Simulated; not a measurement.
# Counting the atoms in a cell of CsCl

CsCl in the cubic space group Fm3̄m, a = 6.897 Å. The picture shows the structure after relaxing cell and atoms with PBEsol.

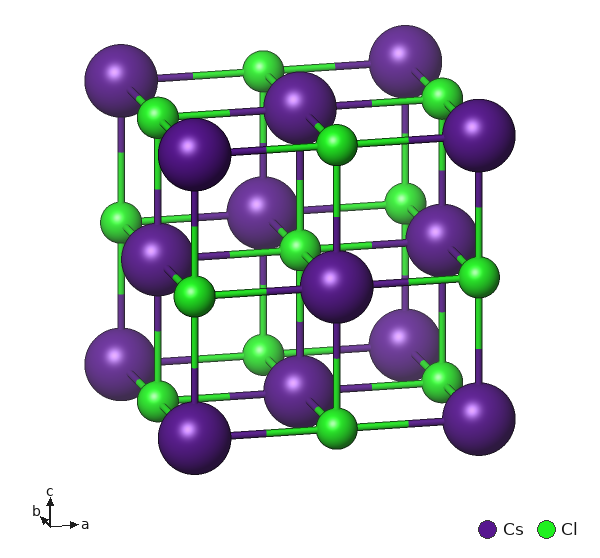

An atom on a face belongs half to this cell, one on an edge a quarter and one at a corner an eighth, since the neighbouring cells share it. That gives:

```
element        place  drawn  share of each  atoms
     Cs  at a corner      8            1/8      1
     Cs    on a face      6            1/2      3
     Cl   on an edge     12            1/4      3
     Cl       inside      1              1      1
```

So the cell holds 4 Cs and 4 Cl, which is four formula units of CsCl.

Its volume is 328.10 Å³ and the atoms in it weigh 673.42 u, so the density is 673.42 × 1.6605 / 328.10 = 3.41 g/cm³.

This is not the usual form of CsCl, which has the space group Pm3̄m.

The run (cell relaxation, PBEsol, CsCl, 2 atoms, k-mesh 6×6×6, cutoff 420 eV) took 2 s on 4 threads of Arm Neoverse V2, shared host.
